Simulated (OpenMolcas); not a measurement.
**Run report: Fr, multiconfigurational calculation**

- system: Fr.
- method: state-averaged CASSCF, active space 1 electron in the shells 7s 7p, basis ANO-RCC-VQZP, DKH2 scalar Hamiltonian, spin-orbit coupling by RASSI with atomic mean-field integrals (OpenMolcas)

## Input file
```
&GATEWAY
Coord
1

Fr 0.0 0.0 0.0
Basis=ANO-RCC-VQZP
Group=XYZ
NoMove
AngMom=0.0 0.0 0.0
AMFI
&SEWARD
&RASSCF
FileOrb=start.orb
Symmetry=1
Spin=2
nActEl=1 0 0
Inactive=21 22
Ras2=1 3
CIRoot=1 1 1
SDav=1
CIMx=300
Iter=120 100
PrWF=0.3
OrbListing=Nothing
MaxOrb=0
Atom
>>> COPY $Project.JobIph JOB001
&RASSCF
FileOrb=start.orb
Symmetry=2
Spin=2
nActEl=1 0 0
Inactive=21 22
Ras2=1 3
CIRoot=3 3 1
SDav=3
CIMx=300
Iter=120 100
PrWF=0.3
OrbListing=Nothing
MaxOrb=0
Atom
>>> COPY $Project.JobIph JOB002
&RASSI
NrOfJobIphs=2 1 3
1
1 2 3
IphNames
JOB001
JOB002
EJob
SpinOrbit
DIPRint=1.0
SOCoupling=1000.0
Subsets=2
MEES
Property=10
'ANGMOM' 1 'ANGMOM' 2 'ANGMOM' 3 'MLTPL  1' 1 'MLTPL  1' 2 'MLTPL  1' 3
'AMFI' 1 'AMFI' 2 'AMFI' 3 'MLTPL  2' 6
SOProperty=3
'ANGMOM' 1 'ANGMOM' 2 'ANGMOM' 3
```

The file start.orb holds starting orbitals from an earlier step. A driver script formed the levels outside the program, from RASSI's spin-orbit matrix and the active-space energies, averaged over the components of each term or state.

Command:
```bash
OMP_NUM_THREADS=1 MOLCAS_MEM=2252 MOLCAS_PROJECT=a pymolcas a.inp > a.log  # once for each step of the input, in one work folder
```

## Output (extracts)
```
--- SEWARD ---
Basis set label: FR.ANO-RCC...10S9P6D4F2G.

      Electronic valence basis set:
      ------------------
      Associated Effective Charge  87.000000 au
      Associated Actual Charge     87.000000 au
      Nuclear Model: Point charge

      Shell  nPrim  nBasis  Cartesian Spherical Contaminant
         s      28      10        X
         p      25       9        X
         d      17       6                 X
         f      12       4                 X
         g       2       2                 X
                  Relativistic Douglas-Kroll-Hess integrals:
                    - DKH order of Hamiltonian: 2
                    - DKH order of Properties : 0
                  Atomic mean-field integrals
--- RASSCF ---
Wave function specifications:
      -----------------------------

      Number of closed shell electrons          86
      Number of electrons in active shells       1
      Max number of holes in RAS1 space          0
      Max nr of electrons in RAS3 space          0
      Number of inactive orbitals               43
      Number of active orbitals                  4
      Number of secondary orbitals              66
      Spin quantum number                      0.5
      State symmetry                             1
Orbital specifications:
      -----------------------

      Symmetry species                           1   2
                                                ag  au
      Frozen orbitals                            0   0
      Inactive orbitals                         21  22
      Active orbitals                            1   3
      RAS1 orbitals                              0   0
      RAS2 orbitals                              1   3
      RAS3 orbitals                              0   0
      Secondary orbitals                        36  30
      Deleted orbitals                           0   0
      Number of basis functions                 58  55
      Number of CSFs                             1
      Number of root(s) required                 1
      Iter CI   SX   CI       RASSCF       Energy    max ROT     max BLB   max BLB  Level Ln srch  Step   QN
          iter iter root      energy       change     param      element    value   shift minimum  type update
 Nr of preliminary CI iterations:   1
 ###############################################################################
 ###############################################################################
 ###                                                                         ###
 ###                                                                         ###
 ###    WARNING: Problems in orbital optimization.                           ###
 ###                                                                         ###
 ###                                                                         ###
 ###############################################################################
 ###############################################################################
  Warning: In symmetry  2, orbital p=  23 has diagonal density matrix element D(p,p) close to zero. D(p,p)=  0.000000E+00
  Warning: In symmetry  2, orbital p=  24 has diagonal density matrix element D(p,p) close to zero. D(p,p)=  0.000000E+00
        ...
  Warning: In symmetry  2, orbital p=  23 has diagonal density matrix element D(p,p) close to zero. D(p,p)=  0.000000E+00
  Warning: In symmetry  2, orbital p=  24 has diagonal density matrix element D(p,p) close to zero. D(p,p)=  0.000000E+00
  Warning: In symmetry  2, orbital p=  25 has diagonal density matrix element D(p,p) close to zero. D(p,p)=  0.000000E+00
        4   1    4    1  -233.15597552   -4.37E-11   2.86E-06   22  23 1  2.25E-06   0.50   0.00    SX    NO
      Convergence after  4 iterations
        5   1    4    1  -233.15597552   -1.09E-11   2.86E-06   22  23 1  1.70E-06   0.50   0.00    SX    NO
      Natural orbitals and occupation numbers for root  1
      sym 1:   1.000000
      sym 2:   0.000000   0.000000   0.000000
::    RASSCF root number  1 Total energy: -24233.15597552
--- RASSCF ---
Wave function specifications:
      -----------------------------

      Number of closed shell electrons          86
      Number of electrons in active shells       1
      Max number of holes in RAS1 space          0
      Max nr of electrons in RAS3 space          0
      Number of inactive orbitals               43
      Number of active orbitals                  4
      Number of secondary orbitals              66
      Spin quantum number                      0.5
      State symmetry                             2
Orbital specifications:
      -----------------------

      Symmetry species                           1   2
                                                ag  au
      Frozen orbitals                            0   0
      Inactive orbitals                         21  22
      Active orbitals                            1   3
      RAS1 orbitals                              0   0
      RAS2 orbitals                              1   3
      RAS3 orbitals                              0   0
      Secondary orbitals                        36  30
      Deleted orbitals                           0   0
      Number of basis functions                 58  55
      Number of CSFs                             3
      Number of root(s) required                 3
      Iter CI   SX   CI       RASSCF       Energy    max ROT     max BLB   max BLB  Level Ln srch  Step   QN
          iter iter root      energy       change     param      element    value   shift minimum  type update
 Nr of preliminary CI iterations:   1
 ###############################################################################
 ###############################################################################
 ###                                                                         ###
 ###                                                                         ###
 ###    WARNING: Problems in orbital optimization.                           ###
 ###                                                                         ###
 ###                                                                         ###
 ###############################################################################
 ###############################################################################
  Warning: In symmetry  1, orbital p=  22 has diagonal density matrix element D(p,p) close to zero. D(p,p)=  0.000000E+00
      Total energies have been shifted. Add               -24000.00 au
        ...
 ###############################################################################
 ###############################################################################
  Warning: In symmetry  1, orbital p=  22 has diagonal density matrix element D(p,p) close to zero. D(p,p)=  0.000000E+00
        4   1    2    0  -233.10702048   -4.73E-11  -6.09E-08   20  29 2 -1.78E-07   0.50   0.00    SX    NO
      Convergence after  4 iterations
        5   1    2    0  -233.10702048    6.18E-11  -6.09E-08   20  32 2 -1.05E-07   0.50   0.00    SX    NO
      Natural orbitals and occupation numbers for root  1
      sym 1:   0.000000
      sym 2:   0.000000   0.000000   1.000000
      Natural orbitals and occupation numbers for root  2
      sym 1:   0.000000
      sym 2:   0.000000   1.000000  -0.000000
      Natural orbitals and occupation numbers for root  3
      sym 1:   0.000000
      sym 2:   1.000000   0.000000   0.000000
::    RASSCF root number  1 Total energy: -24233.10702048
::    RASSCF root number  2 Total energy: -24233.10702048
::    RASSCF root number  3 Total energy: -24233.10702048
--- RASSI ---
SPIN-FREE ENERGIES:
  (Shifted by EMIN (a.u.) =     -24233.1559755243)

 SF State       Relative EMIN(au)   Rel lowest level(eV)    D:o, cm**(-1)      L_eff

     1             0.0000000000        0.0000000000              0.0000         0.0
     2             0.0489550440        1.3321346113          10744.3902         1.0
     3             0.0489550440        1.3321346113          10744.3902         1.0
     4             0.0489550440        1.3321346113          10744.3902         1.0
     Dipole printing threshold changed to   1.00000000E+00

++ Dipole transition strengths (spin-free states):
   -----------------------------------------------
     for osc. strength at least  1.00000000E+00

  ( Max oscillator strength is only   0.41453422816192870      )
--
Eigenvalues of complex Hamiltonian:
   -----------------------------------
  (Shifted by EMIN (a.u.) =     -24233.1559755243)

 SO State       Relative EMIN(au)   Rel lowest level(eV)    D:o, cm**(-1)     J-value

     1             0.0000000000        0.0000000000              0.0000         0.4
     2             0.0000000000        0.0000000000              0.0000         0.4
     3             0.0463452953        1.2611197308          10171.6166         0.4
     4             0.0463452953        1.2611197308          10171.6166         0.4
     5             0.0502599184        1.3676420518          11030.7771         1.0
     6             0.0502599184        1.3676420518          11030.7771         1.0
     7             0.0502599184        1.3676420512          11030.7771         1.3
     8             0.0502599184        1.3676420512          11030.7771         1.3
Weights of the five most important spin-orbit-free states for each spin-orbit state.

 SO State  Total energy (au)           Spin-free states, spin, and weights
 -------------------------------------------------------------------------------------------------------
    1         0.000000       1 0.5  1.0000    4 0.5  0.0000    3 0.5  0.0000    2 0.5  0.0000
    2         0.000000       1 0.5  1.0000    4 0.5  0.0000    3 0.5  0.0000    2 0.5  0.0000
    3         0.046345       4 0.5  0.3333    3 0.5  0.3333    2 0.5  0.3333    1 0.5  0.0000
    4         0.046345       4 0.5  0.3333    3 0.5  0.3333    2 0.5  0.3333    1 0.5  0.0000
    5         0.050260       4 0.5  0.6667    3 0.5  0.1667    2 0.5  0.1667    1 0.5  0.0000
    6         0.050260       4 0.5  0.6667    3 0.5  0.1667    2 0.5  0.1667    1 0.5  0.0000
    7         0.050260       3 0.5  0.5000    2 0.5  0.5000    4 0.5  0.0000    1 0.5  0.0000
    8         0.050260       3 0.5  0.5000    2 0.5  0.5000    4 0.5  0.0000    1 0.5  0.0000
 -------------------------------------------------------------------------------------------------------
```

## Spin-orbit levels, grouped by J and assigned

```tsv
Configuration	Level	E (cm⁻¹)	LS purity (%)	Landé g
7s	²S₁/₂	0	100	2.002
7p	²P°₁/₂	10,170	100	0.666
7p	²P°₃/₂	11,030	100	1.334
```

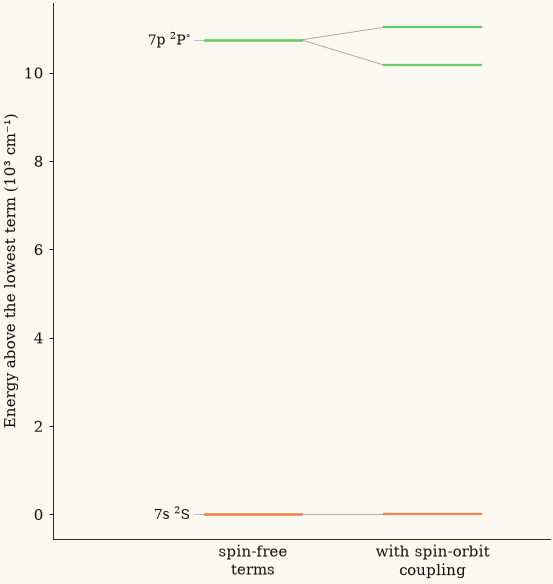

Terms of neutral francium without and with spin-orbit coupling; the J values are left off. 7s ²S (at 0) gives the one level J = 1/2; 7p ²P° (at 10,700 cm⁻¹) splits over 859 cm⁻¹ into J = 1/2, 3/2 from the bottom up (normal). The ground level lies 0 below the lowest term.

## Key numbers

- outcome: converged
- lowest level: 7s ²S₁/₂
- first excited level: 7p ²P°₁/₂, 10,172 cm⁻¹ (measured: 12,237)
- energy of the lowest spin-free term: −24233.15598 hartree
- energy of the lowest spin-orbit level: −24233.15598 hartree
- largest spread among components of a term: 0.0 cm⁻¹
- hardware: 1 CPU thread, shared host
- wall time: 13 s

## Notes

Against measured levels the run misses widely: 7p1 2P* J = 3/2 comes out at 11,031 cm⁻¹ where 13,924 cm⁻¹ is measured.
